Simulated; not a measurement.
# How the atoms sit in Ba₂EuNbO₆

Ba₂EuNbO₆, cubic, space group Fm3̄m (No. 225), with a = 8.483 Å. Cell and atoms were relaxed with PBEsol.

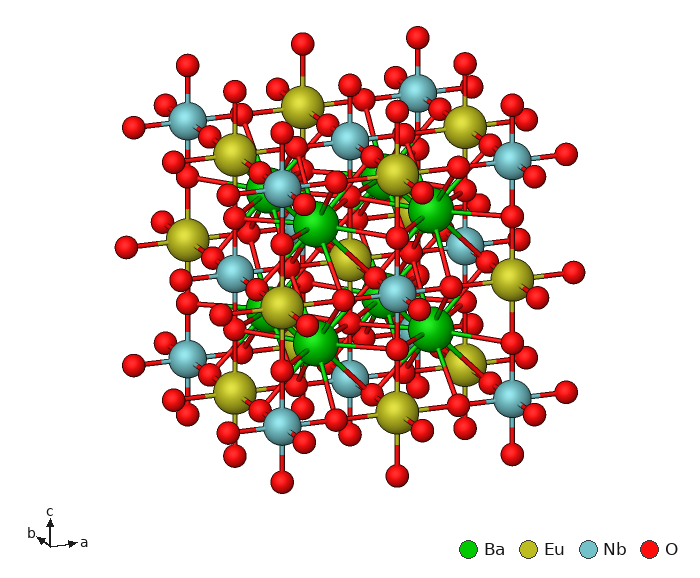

Atoms beyond the cell are drawn where they complete the neighbours of those inside.

Each Ba has twelve O neighbours, 3.00 Å away, at the corners of a cuboctahedron. Around each Eu lie six O, at the corners of a regular octahedron, 2.26 Å away. Around each Nb lie six O, at the corners of a regular octahedron, 1.99 Å away. The BaO₁₂ cuboctahedra share faces and corners with one another. No two EuO₆ octahedra have an atom in common. Each O is bound to four Ba, one Eu and one Nb. Taken together, the bonds run through the whole crystal in three dimensions.

With 4 formula units in a cell of 610.5 Å³ the density is 6.70 g/cm³. The run says nothing on whether this crystal structure is the stable one.

Measured cost: 76 s on 4 threads of Arm Neoverse V1, shared host (cell relaxation, PBEsol, spin-polarised, Ba2EuNbO6, 10 atoms, k-mesh 6×6×6, cutoff 420 eV).
